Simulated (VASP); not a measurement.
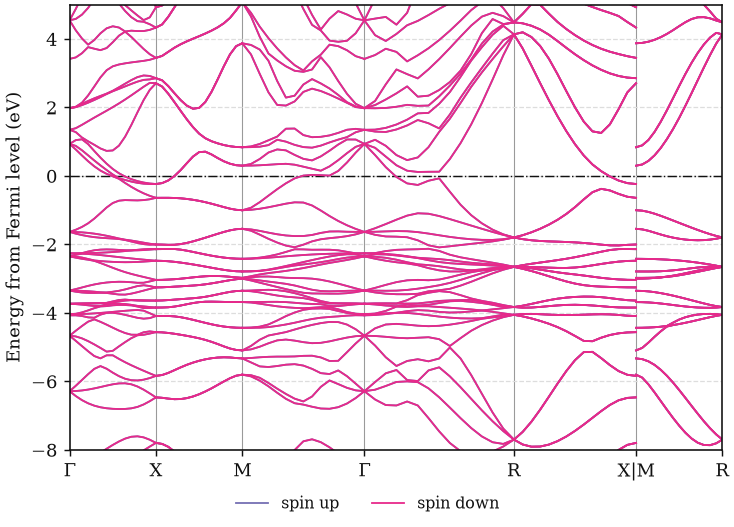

Band structure. Energies are counted from the Fermi level.

What lattice type does the k path imply?

Answer. A simple cubic lattice: the path Γ–X–M–Γ–R–X|M–R runs through the special points of its Brillouin zone.

The VASP input:

POSCAR:
```
SiNi
1.0
    4.5036940000      0.0000000000      0.0000000000
    0.0000000000      4.5036940000      0.0000000000
    0.0000000000      0.0000000000      4.5036940000
Ni Si
4 4
Direct
    0.1495040000      0.1495040000      0.1495040000
    0.6495040000      0.3504960000      0.8504960000
    0.8504960000      0.6495040000      0.3504960000
    0.3504960000      0.8504960000      0.6495040000
    0.8468300000      0.8468300000      0.8468300000
    0.3468300000      0.6531700000      0.1531700000
    0.1531700000      0.3468300000      0.6531700000
    0.6531700000      0.1531700000      0.3468300000
```

INCAR.step1:
```
SYSTEM = SiNi
ALGO = Normal
EDIFF = 1E-6
ENCUT = 600
GGA = PE
ISIF = 2
ISMEAR = -1
ISPIN = 2
LASPH = .True.
LCHARG = .True.
LMAXMIX = 4
LORBIT = 11
LREAL = .False.
LWAVE = .False.
MAGMOM = 1 1 1 1 0 0 0 0
NBANDS = 42
NELM = 100
PREC = Accurate
SIGMA = 0.05
```

KPOINTS.step1:
```
k-points
0
Gamma
  5 5 5
  0 0 0
```

INCAR.step2:
```
SYSTEM = SiNi
ALGO = Normal
EDIFF = 1E-6
ENCUT = 600
GGA = PE
ICHARG = 11
ISIF = 2
ISMEAR = 0
ISPIN = 2
LASPH = .True.
LCHARG = .False.
LMAXMIX = 4
LORBIT = 11
LREAL = .False.
LWAVE = .False.
MAGMOM = 1 1 1 1 0 0 0 0
NBANDS = 42
NELM = 100
PREC = Accurate
SIGMA = 0.05
```

KPOINTS.step2:
```
path GXMGRX,MR
15
line-mode
reciprocal
 0.0000000000  0.0000000000  0.0000000000  G
 0.0000000000  0.5000000000  0.0000000000  X

 0.0000000000  0.5000000000  0.0000000000  X
 0.5000000000  0.5000000000  0.0000000000  M

 0.5000000000  0.5000000000  0.0000000000  M
 0.0000000000  0.0000000000  0.0000000000  G

 0.0000000000  0.0000000000  0.0000000000  G
 0.5000000000  0.5000000000  0.5000000000  R

 0.5000000000  0.5000000000  0.5000000000  R
 0.0000000000  0.5000000000  0.0000000000  X

 0.5000000000  0.5000000000  0.0000000000  M
 0.5000000000  0.5000000000  0.5000000000  R
```

System: NiSi, space group P2_13, 8 atoms in the cell.

Method: PBE, VASP PAW PBE potentials, release 64 (Ni, Si), collinear spin, ferromagnetic start that ends with little or no moment, no spin-orbit coupling, 5×5×5 k mesh, 600 eV cutoff, Fermi-Dirac smearing of 0.05 eV (VASP 6.6.1).

Metal, semiconductor or insulator?

Answer. A metal: bands cross the Fermi level along this path.

Which levels at R lie nearest to the Fermi level?

Answer. At R the nearest levels lie 1.80 eV below and 4.14 eV above the Fermi level.

The k mesh is thin for a metal, so its Fermi level is uncertain by some hundredths of an eV. The cell is a database's computed one. Bands are joined in order of energy, so crossings between the computed points show as kinks or gaps.

The PBE band structure behind this (8 atoms in its input) needed 3.1 min of wall time on one MPI rank of Intel Xeon 6975P-C (Granite Rapids). Launch command: `mpirun -np 1 vasp_std > vasp.out`. The host was shared with other jobs, which can slow a run.
